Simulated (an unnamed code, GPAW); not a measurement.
# Second-order optical response of CdHOF (model structure)

Aim: the second-order susceptibility of CdHOF (model structure), which has no centre of inversion. The cell was made here by substitution or stacking, whether or not such a phase is known. The cell is first relaxed with the unnamed code.

Method: DFT, RPBE, plane-wave PAW (GPAW data sets), scalar-relativistic, independent-particle second-harmonic generation, in GPAW 26.7.0.

## (1) The structure

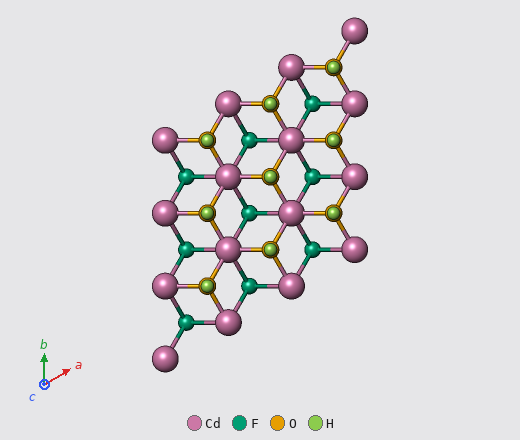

The cell as given, from above (cadmium pink, fluorine teal, oxygen orange, hydrogen green). 3×3×1 cells are drawn. Some periodic images of atoms are drawn too.

The cell holds 4 atoms: 1 Cd, 1 F, 1 O and 1 H. Its edges and angles: a = 3.232 Å, b = 3.232 Å, c = 29.876 Å, α = 90.0°, β = 90.0°, γ = 60.0°. All Cl replaced by F in a single layer of CdHClO. Vacuum lies along c. The height across the vacuum is the one that the program set for its solve, not the one typed.

## (2) Relaxation

The structure was built or cut out here, so it is relaxed before any spectrum is computed.

This step: DFT, RPBE, plane-wave PAW, default files, scalar-relativistic, relaxation (unnamed code).

Contents of input.yaml:

```yaml
crystal:
  lattice:
    - [3.2320758, 0.0, 0.0]
    - [1.6160379, 2.79905975, 0.0]
    - [0.0, 0.0, 19.44460935]
  atoms:
    - { symbol: Cd, position: [0.0, 0.0, 0.49826459] }
    - { symbol: F, position: [0.33333333, 0.33333333, 0.42188363] }
    - { symbol: O, position: [0.66666667, 0.66666667, 0.5359841] }
    - { symbol: H, position: [0.66666667, 0.66666667, 0.57811637] }
  periodic: [true, true, false]
kpoints:
  mp_grid: { grid: [8, 8, 1] }
scf:
  occupations: { method: fermi_dirac, width: 0.05 }
hamiltonian:
  xc: rpbe
output:
  forces: true
  stress: true
  write_density: true
  write_potential: true
  elf: true
  volumetric_format: npy
relax:
  f_tol: 0.02
  max_steps: 50
  cell: {}
```

On the command line:

```
dft run input.yaml --threads 1 --pin off --max-ram 4096MiB --backend cpu --events-out ev --progress --plain --runs-dir out
```

Numbers of over 12 decimals in the logs are rounded to 6 here.

What it wrote:

```text
[...]
cell:  # Å, volume = 339.5463 Å³
    - [3.622635, 1.4453608713997464e-17, 0]
    - [1.811318, 3.137294, 0]
    - [0, 0, 29.875769]
  atoms:
    - { symbol: Cd, position: [-6.661796608390016e-18, 2.949029909160572e-17, 0.313296] }
    - { symbol: F, position: [0.333333, 0.333333, 0.279129] }
    - { symbol: O, position: [0.666667, 0.666667, 0.349574] }
    - { symbol: H, position: [0.666667, 0.666667, 0.381989] }
[key lines of the parts left out:]
SCF converged after 9 iterations
Free energy (F): -9658.878256 eV
Fermi energy:    -4.977137 eV
P = ½ c Tr σ = 0.0042 N/m
```

It took 77 s on 1 thread of Arm Neoverse V2, shared host; peak memory 0.47 GiB.

With the open boundary the program solves in a cell lengthened to 29.9 Å along the normal; volumes below are of that cell.

Step by step:

| step | energy less that of the first step (eV) | largest force component (eV/Å) | volume (Å³) |
| --- | --- | --- | --- |
| 1 | 0.0000 | 12.6235 | 270.28 |
| 2 | -2.1674 | 2.7632 | 282.08 |
| 3 | -2.7622 | 0.5831 | 302.39 |
| 4 | -2.8314 | 0.2938 | 318.71 |
| 5 | -2.8335 | 0.0643 | 322.74 |
| 6 | -2.8336 | 0.0166 | 322.67 |
| 7* | -2.9329 | 0.0066 | 322.67 |
| 8 | -2.9493 | 0.0105 | 332.98 |
| 9 | -2.9474 | 0.1361 | 339.50 |
| 10 | -2.9481 | 0.0301 | 339.00 |
| 11 | -2.9483 | 0.0001 | 338.86 |
| 12* | -2.9598 | 0.0032 | 338.86 |
| 13 | -2.9595 | 0.0015 | 339.55 |
| 14* | -2.9599 | 0.0016 | 339.55 |

Relaxation steps marked * repeat the geometry before them on a plane-wave basis chosen anew for their cell, so energy and pressure can jump there.

Forces are held to the 6 operations that the run works with; a distortion that breaks them can't arise in this run.

| cell as run | before | after | change |
| --- | --- | --- | --- |
| a (Å) | 3.232 | 3.623 | +12.1 % |
| b (Å) | 3.232 | 3.623 | +12.1 % |

The atoms that moved most (Å, along periodic axes as changes of fractional coordinates times the final cell, across vacuum about the mean position):

| atom | dx | dy | dz | length |
| --- | --- | --- | --- | --- |
| Cd1 | 0.000 | 0.000 | -0.329 | 0.329 |
| H4 | 0.000 | 0.000 | 0.171 | 0.171 |
| F2 | 0.000 | 0.000 | 0.136 | 0.136 |
| O3 | 0.000 | 0.000 | 0.022 | 0.022 |

The relaxed structure:

```xyz
4
Lattice="3.6226 0.0000 0.0000 1.8113 3.1373 0.0000 0.0000 0.0000 29.8758" Properties=species:S:1:pos:R:3
Cd    0.0000    0.0000    9.3600
F     1.8113    1.0458    8.3392
O     3.6226    2.0915   10.4438
H     3.6226    2.0915   11.4122
```

The relaxation ends with a largest force component of 0.0016 eV/Å.

## (3) Ground state

The self-consistent density comes first; it also tells whether there is a gap, which decides the occupations and the need for a Drude term.

This step: DFT, RPBE, plane-wave PAW (GPAW data sets), scalar-relativistic, ground state (GPAW 26.7.0).

The cell differs from the one that the last finished run ended in (c 29.876 → 19.445 Å).

Contents of gs.py:

```python
from ase import Atoms
from ase.dft.bandgap import bandgap
from gpaw import GPAW, PW, FermiDirac

atoms = Atoms(['Cd', 'F', 'O', 'H'],
              cell=[[3.62263540, 0.00000000, 0.00000000],
                    [1.81131770, 3.13729429, 0.00000000],
                    [0.00000000, 0.00000000, 19.44460935]],
              scaled_positions=[[1.00000000, 0.00000000, 0.47347552],
                                [0.33333333, 0.33333333, 0.42097976],
                                [0.66666667, 0.66666667, 0.52921563],
                                [0.66666667, 0.66666667, 0.57902024]],
              pbc=[True, True, False])
atoms.calc = GPAW(mode=PW(500), xc='RPBE', kpts={'size': (7, 7, 1), 'gamma': True},
                  occupations=FermiDirac(0.05), maxiter=150, txt='gs.txt')
print('energy (eV)', atoms.get_potential_energy())
print('Fermi level (eV)', atoms.calc.get_fermi_level())
print('valence electrons', atoms.calc.get_number_of_electrons())
print('gap (eV)', bandgap(atoms.calc, output=None)[0])
print('direct gap (eV)', bandgap(atoms.calc, direct=True, output=None)[0])
atoms.calc.write('gs.gpw')
```

On the command line:

```
OMP_NUM_THREADS=1 python gs.py
```

What it wrote:

```text
__  _  _
 | _ |_)|_||  |
 |__||  | ||/\| - 26.7.0

Versions:
  Python: 3.12.14
  ASE:    3.29.0
  Numpy:  2.5.5
  Scipy:  1.18.1
  Libxc:  7.0.0

Input parameters:
  mode=PW(ecut=500.0),
  kpts=MonkhorstPack(size=(7, 7, 1), gamma=True),
  maxiter=150,
  occupations=Occupations(name='fermi-dirac', width=0.05, fixmagmom=False),
  xc=XC(name='RPBE')

Diagonalizing LCAO Hamiltonian
Converting LCAO to pw mode

[...]
|          6 |        -9.868 |     2.000 |
[...]
|         16 |         2.161 |     0.000 |
|         17 |         2.447 |     0.000 |

Gap: 2.801 eV
Transition (v -> c):
  (s=0, k=0, n=12, [0.00, 0.00, 0.00]) -> (s=0, k=0, n=13, [0.00, 0.00, 0.00])
No difference between direct/indirect transitions
vacuum-level: 1.791  # V

--- standard output ---
energy (eV) -15.538812
Fermi level (eV) -3.563478
valence electrons 26.0
gap (eV) 2.800577
direct gap (eV) 2.800577
[key lines of the parts left out:]
Converged in 10 steps
Free energy:     -15.538812
dipole moment: (6.165697, -9.916886, 0.242309)  # |e|*Ang
```

Numbers from this step:

| Quantity | Value |
| --- | --- |
| energy | -15.54 eV |
| Fermi energy | -3.563 eV |
| gap on the k-mesh | 2.801 eV |
| direct gap on the mesh | 2.801 eV |
| electrons | 26 |

There is a gap, 2.80 eV on this mesh (points off the mesh can give less).

## (4) Momentum matrix elements

First the matrix elements, on the mesh without point-group folding.

This step: DFT, RPBE, plane-wave PAW (GPAW data sets), scalar-relativistic, bands at fixed density, momentum matrix elements (GPAW 26.7.0).

Contents of nlo.py:

```python
from ase.dft.bandgap import bandgap
from gpaw import GPAW, FermiDirac
from gpaw.nlopt.matrixel import make_nlodata

calc = GPAW('gs.gpw').fixed_density(kpts={'size': (18, 18, 1), 'gamma': True}, nbands=35, convergence={'bands': 29},
                                    occupations=FermiDirac(0.001), symmetry={'point_group': False, 'time_reversal': True}, txt='nlo.txt')
print('gap (eV)', bandgap(calc, output=None)[0])
print('direct gap (eV)', bandgap(calc, direct=True, output=None)[0])
print('top band over the Fermi level (eV)', min(calc.get_eigenvalues(kpt=k)[28] for k in range(len(calc.get_ibz_k_points()))) - calc.get_fermi_level())
calc.write('nlo.gpw', mode='all')
make_nlodata('nlo.gpw', ni=0, nf=29).write('mml.npz')
```

On the command line:

```
OMP_NUM_THREADS=1 python nlo.py
```

What it wrote:

```text
Diagonalizing LCAO Hamiltonian
Converting LCAO to pw mode
convergence criteria:
- Maximum integral of absolute [eigenst]ate change: 4e-08 eV^2 / valence electron
maximum number of iterations: 150

SCF iterations
|iter     |      energy | eigst |  dens |
|iter:   1||             | +2.82 |       |
|iter:   2||             | +1.56 |       |
|iter:   3||             | +0.35 |       |
[...]
|iter:   8||             | -5.68 |       |
|iter:   9||             | -6.65 |       |
|iter:  10||             | -7.48c|       |
SCF steps: 10
  __  _  _
 | _ |_)|_||  |
[...]
Python: 3.12.14
  ASE:    3.29.0
  Numpy:  2.5.5
  Scipy:  1.18.1
  Libxc:  7.0.0

Input parameters:
  mode=PW(ecut=500.0),
  convergence={'bands': 29},
  gpts=array([ 20,  20, 105]),
  kpts=MonkhorstPack(size=(18, 18, 1), gamma=True),
  maxiter=150,
  nbands=35,
  occupations=Occupations(name='fermi-dirac', width=0.001, fixmagmom=False),
  parallel={},
  symmetry=Symmetry(point_group=False),
  xc=XC(name='RPBE')

--- standard output ---
gap (eV) 2.800577
direct gap (eV) 2.800577
top band over the Fermi level (eV) 11.841722
Calculating momentum matrix elements for spin channel 0.
```

## (5) Second-harmonic generation

The second-order response, which needs sums over three bands.

This step: DFT, RPBE, plane-wave PAW (GPAW data sets), scalar-relativistic, independent-particle second-harmonic generation (GPAW 26.7.0).

Contents of shg.py:

```python
import numpy as np
from gpaw.mpi import world
from gpaw.nlopt.basic import NLOData
from gpaw.nlopt.shg import get_shg

nlodata = NLOData.load('mml.npz', comm=world)
w = np.linspace(0.05, 6, 121)
for pol in ['xxy', 'xxz', 'zxx', 'zzz']:
    x = get_shg(nlodata, freqs=w, eta=0.05, pol=pol, eshift=0.5, gauge='lg', out_name=f'shg_{pol}.npy')
    np.savetxt(f'shg_{pol}.txt', np.c_[w, x[1].real * 1e12, x[1].imag * 1e12], fmt='%.5g', header='eV, Re and Im chi(2) in pm/V')
```

On the command line:

```
OMP_NUM_THREADS=1 python shg.py
```

What it wrote:

```text

--- standard output ---
Calculating SHG spectrum (in 1 cores).
Calculation in the lg gauge for element xxy.

Calculating SHG spectrum (in 1 cores).
Calculation in the lg gauge for element xxz.

Calculating SHG spectrum (in 1 cores).
Calculation in the lg gauge for element zxx.

Calculating SHG spectrum (in 1 cores).
Calculation in the lg gauge for element zzz.
```

Numbers from this step:

| Quantity | Value |
| --- | --- |
| largest chi(2) component at low energy | 1.341 nm pm/V |
| largest chi(2) at a resonance | 29.85 nm pm/V |

Table of |χ(2)(−2ω;ω,ω)| by pump photon energy; values in nm pm/V:

| pump photon energy (eV) | xxy | xxz | zxx | zzz |
| --- | --- | --- | --- | --- |
| 0.5 | 0.932 | 0.914 | 0.244 | 1.38 |
| 1.0 | 0.949 | 0.903 | 0.305 | 1.53 |
| 1.5 | 0.537 | 0.424 | 0.857 | 1.88 |
| 2.0 | 10.7 | 5.41 | 3.66 | 2.44 |
| 2.5 | 22.2 | 11.6 | 16.0 | 5.50 |
| 3.0 | 14.7 | 6.31 | 13.4 | 4.36 |
| 3.5 | 9.34 | 4.93 | 8.43 | 4.72 |
| 4.0 | 7.66 | 5.79 | 6.82 | 5.53 |
| 4.5 | 5.33 | 3.50 | 10.6 | 12.5 |
| 5.0 | 8.72 | 8.16 | 6.51 | 7.01 |
| 5.5 | 29.1 | 6.33 | 5.87 | 1.96 |
| 6.0 | 4.76 | 5.42 | 3.81 | 3.33 |

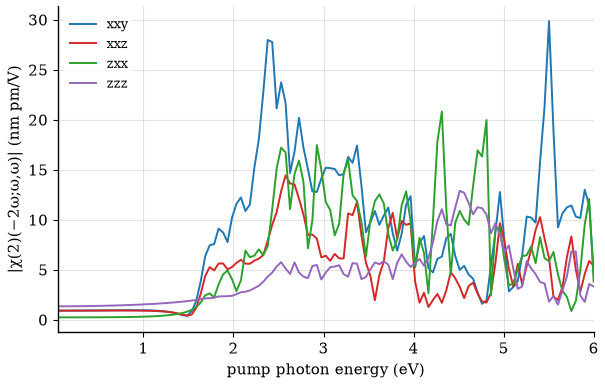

|χ(2)(−2ω;ω,ω)|, plotted against pump photon energy.

## (6) Scissors in SHG of 1.5 eV

The gap is opened by hand; the transitions move up and the static response falls.

Contents of shg.py:

```python
import numpy as np
from gpaw.mpi import world
from gpaw.nlopt.basic import NLOData
from gpaw.nlopt.shg import get_shg

nlodata = NLOData.load('mml.npz', comm=world)
w = np.linspace(0.05, 6, 121)
for pol in ['xxy', 'xxz']:
    x = get_shg(nlodata, freqs=w, eta=0.05, pol=pol, eshift=1.5, gauge='lg', out_name=f'shg_{pol}.npy')
    np.savetxt(f'shg_{pol}.txt', np.c_[w, x[1].real * 1e12, x[1].imag * 1e12], fmt='%.5g', header='eV, Re and Im chi(2) in pm/V')
```

On the command line:

```
OMP_NUM_THREADS=1 python shg.py
```

What it wrote:

```text

--- standard output ---
Calculating SHG spectrum (in 1 cores).
Calculation in the lg gauge for element xxy.

Calculating SHG spectrum (in 1 cores).
Calculation in the lg gauge for element xxz.
```

Numbers from this step:

```
largest chi(2) component at low energy : 0.7150 nm pm/V
largest chi(2) at a resonance          : 18.42 nm pm/V
```

The |χ(2)(−2ω;ω,ω)| by pump photon energy; values in nm pm/V:

| pump photon energy (eV) | xxy | xxz |
| --- | --- | --- |
| 0.5 | 0.671 | 0.726 |
| 1.0 | 0.725 | 0.755 |
| 1.5 | 0.787 | 0.774 |
| 2.0 | 0.412 | 0.389 |
| 2.5 | 7.39 | 4.47 |
| 3.0 | 14.8 | 9.20 |
| 3.5 | 9.37 | 5.79 |
| 4.0 | 9.58 | 2.37 |
| 4.5 | 6.65 | 2.16 |
| 5.0 | 4.94 | 1.96 |
| 5.5 | 4.21 | 1.58 |
| 6.0 | 14.3 | 3.51 |

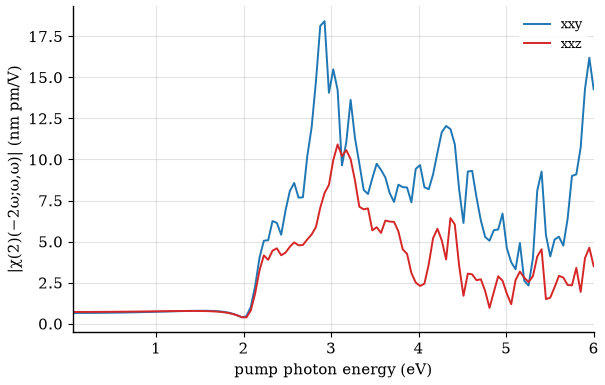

|χ(2)(−2ω;ω,ω)|, plotted against pump photon energy.

The low-energy χ(2) xxy goes from 0.910 to 0.652 nm pm/V.

## (7) Results

```yaml
largest_chi_2_component_at_low_energy_second_harmonic_generation_zzz_scissors_0p5_ev: 1.34 nm pm/V
largest_chi_2_component_at_low_energy_scissors_in_shg_of_1p5_ev_xxz: 0.715 nm pm/V
```

In words: χ(2) at low energy, read on the largest component that both runs hold, moves in “scissors in SHG of 1.5 eV” (-28 %). The largest component at low energy is 1.34 nm pm/V with a scissors shift of 0.5 eV; the highest resonance of the components run reaches 30 nm pm/V on the program's fine grid, a height that hangs on mesh and broadening. Heights and fine structure depend on the k-mesh and the broadening typed. These are independent-particle sums without local fields or excitons; the scissors shift is typed, and χ(2) falls as the gap grows. The scripts print values over the cell's volume; the tables give them times the cell height, 1.94 nm. Far below the gap xxz and zxx should agree (Kleinman symmetry); they don't here, so these values are doubtful. Besides steps told in other documents, this task had 1 run with a known fault of program or setting; those not told in a step above aren't shown.

[Machine, clock and banner lines and Python warnings are left out of the logs.]

[Logs are printed without paths, hosts, clocks, repeated set-up lines and the standing remarks that a program may print on its own settings, such as how far it seeks lower states.]

[Hosts, paths, dates, database ids (printed as entryN), source tags and the programs' standing remarks are cut or masked in the printed files.]
